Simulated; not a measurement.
# BaF₂: infrared lines

Frankdicksonite (BaF₂) in the cubic space group Fm3̄m; a = 6.246 Å. Zone-centre modes computed with PBE by linear response (a plane-wave cutoff of 420 eV and 6 × 6 × 6 k-points), at the computed lattice constants. Each line is drawn with a width of 12 cm⁻¹, chosen for the plot; the lines are those of transverse modes, and the longitudinal ones of polar modes lie higher.

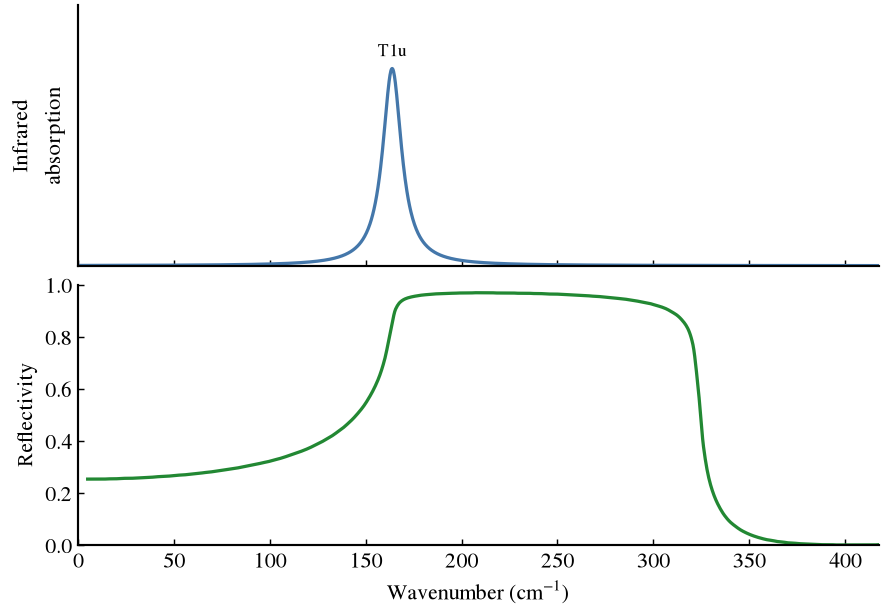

Of the 9 modes at the zone centre three are acoustic. The other 6 lie at two frequencies. Only the T1u mode at 163.8 cm⁻¹ shows in the infrared spectrum. The vibrations raise the dielectric constant from 2.34 (electrons alone) to 9.12. By the Lyddane–Sachs–Teller relation the longitudinal partner of the single infrared mode then lies at 323 cm⁻¹. More than 80 % of the light is reflected from about 160 to 320 cm⁻¹: the reststrahlen band. The reflectivity treats each mode as an oscillator whose damping is assumed to be 2 % of its frequency.

Measured cost: 8.4 s on 2 threads of Intel Xeon Platinum 8488C (Sapphire Rapids), shared host (DFPT phonons, PBE, BaF2, 3 atoms, k-mesh 6×6×6, cutoff 420 eV).
